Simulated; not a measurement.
# Run report: C₃H₂F₂S, single-point calculation

The run: single-point calculation of C₃H₂F₂S. Method and program: UKS PBE0-DH/6-31G*.

The geometry was changed on purpose from one at this level: PBE0-D4/def2-TZVP. Figures and captions count atoms from 1; the log counts them from 0 in places.

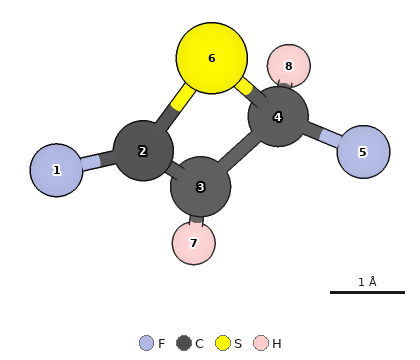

The structure as given in the input (ball-and-stick view, seen at a tilt; atoms are numbered from 1 in the order of the input). Bond lengths as drawn: C–C 1.28 to 1.43 Å, C–F 1.25 to 1.30 Å, C–H 1.04 to 1.05 Å and C–S 1.69 to 1.79 Å.

Results in brief

| quantity | value |
| --- | --- |
| outcome | converged |
| total energy | −19395.2841 eV |
| mean-field energy | −19391.7869 eV |
| SCF solution under orbital rotations | stable |
| largest force (length of the vector) | 3.493 eV/Å |
| dipole moment | 1.54 D |
| hardware | 4 threads of Intel Xeon, 163 GiB of memory available, shared host |
| wall time | 1.9 s (CPU time 6.9 s) |
| peak memory | 0.32 GiB |

The input
```yaml
crystal:
  periodic: [false, false, false]
  atoms:
    - {symbol: F, position_ang: [0.605496, -0.667883, 2.184061]}
    - {symbol: C, position_ang: [0.225971, -0.217143, 1.077126]}
    - {symbol: C, position_ang: [0.599367, -0.445967, -0.122019]}
    - {symbol: C, position_ang: [-0.424837, 0.341127, -0.745447]}
    - {symbol: F, position_ang: [-0.020927, 1.326833, -1.494768]}
    - {symbol: S, position_ang: [-1.063949, 0.847259, 0.851880]}
    - {symbol: H, position_ang: [1.331562, -1.046662, -0.541712]}
    - {symbol: H, position_ang: [-1.164269, -0.192478, -1.262592]}
basis:
  gaussian: {orbitals: "6-31G*", final_grid: {core_spheres: 8, valence_spheres: 7, degree: 23}}
magnetization: {spin_polarized: true, initial_magnetization: 0}
hamiltonian: {xc: {name: PBE0-DH}}
output: {forces: true}
```

Launched with:
```bash
dft run in.yaml --threads 4 --pin off --events-out ev --progress --plain --max-ram 10444MiB
```

Output
```
Functional definition: PBE0-DH
  name "PBE0-DH"
  cite "Brémond & Adamo, J. Chem. Phys. 135, 024106 (2011) doi:10.1063/1.3604569"
  cite "Perdew, Burke & Ernzerhof, Phys. Rev. Lett. 77, 3865 (1996) doi:10.1103/PhysRevLett.77.3865"
  parameter a = 1/2
  parameter c = 1/8
  exchange = (1 - a)*pbe_x + a*exact_x
  correlation = (1 - c)*pbe_c + c*(mp2_os + mp2_ss)
917 factors; integrals over basis functions are off by at most 6.9e-4 eV
mean field evaluation 1: about -19389.4215 eV, gradient 2.4e1 eV
mean field evaluation 2: about -19389.4848 eV, gradient 2.4e1 eV
mean field evaluation 4: about -19391.7263 eV, gradient 3.4e0 eV
mean field evaluation 8: about -19391.7869 eV, gradient 8.1e-2 eV
mean field evaluation 16: about -19391.7869 eV, gradient 5.6e-5 eV
mean field -19391.78693003 eV, -712.6350254532 hartree, gradient 6.3e-6 eV, S^2 0.000000; 0 other end points of the search recorded, 0 dependent functions left out
10 core orbitals not correlated: weight in the atoms' cores, before any rotation towards them, 1.000 or more for the frozen orbitals, at most 0.000 for the correlated occupied ones
reference -19391.78693807 eV, -712.6350257488 hartree; 17, 17 occupied and 71, 71 virtual orbitals, 917 factors
second order -27.97727794 eV of doubles, -0.00000000 eV of singles
the calculation of the forces begins
Total energy: -19395.28409781 eV, -712.7635439989 hartree
Atom 0 at     0.605496    -0.667883     2.184061 Å, force     1.039613    -1.212113     3.106285 eV/Å
Atom 1 at     0.225971    -0.217143     1.077126 Å, force    -0.397618     0.379969     1.238657 eV/Å
Atom 2 at     0.599367    -0.445967    -0.122019 Å, force     1.498485    -1.023732    -2.109411 eV/Å
Atom 3 at    -0.424837     0.341127    -0.745447 Å, force    -0.715054    -0.195912    -0.110530 eV/Å
Atom 4 at    -0.020927     1.326833    -1.494768 Å, force     0.877791     2.189483    -1.727746 eV/Å
Atom 5 at    -1.063949     0.847259     0.851880 Å, force    -2.388093     1.911525     1.179945 eV/Å
Atom 6 at     1.331562    -1.046662    -0.541712 Å, force     1.295804    -1.053707    -0.756241 eV/Å
Atom 7 at    -1.164269    -0.192478    -1.262592 Å, force    -1.210929    -0.995513    -0.820958 eV/Å
Dipole moment:     0.014454    -0.295651    -0.124348 e Å
```

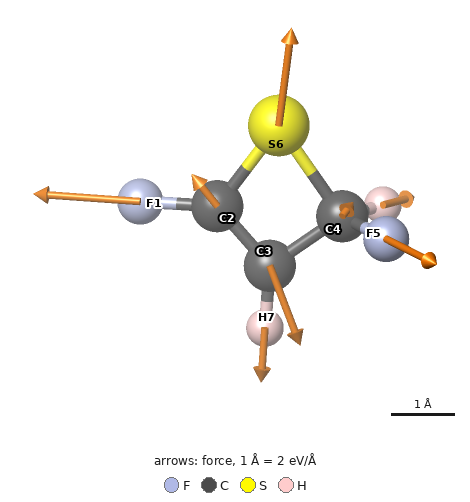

Forces on the atoms as orange arrows (ball-and-stick view, seen at a tilt; atoms are numbered from 1 in the order of the input). The largest act on F1 (3.49 eV/Å); S6 (3.28 eV/Å); F5 (2.92 eV/Å); C3 (2.78 eV/Å), among others. The geometry is not a stationary point of this energy.
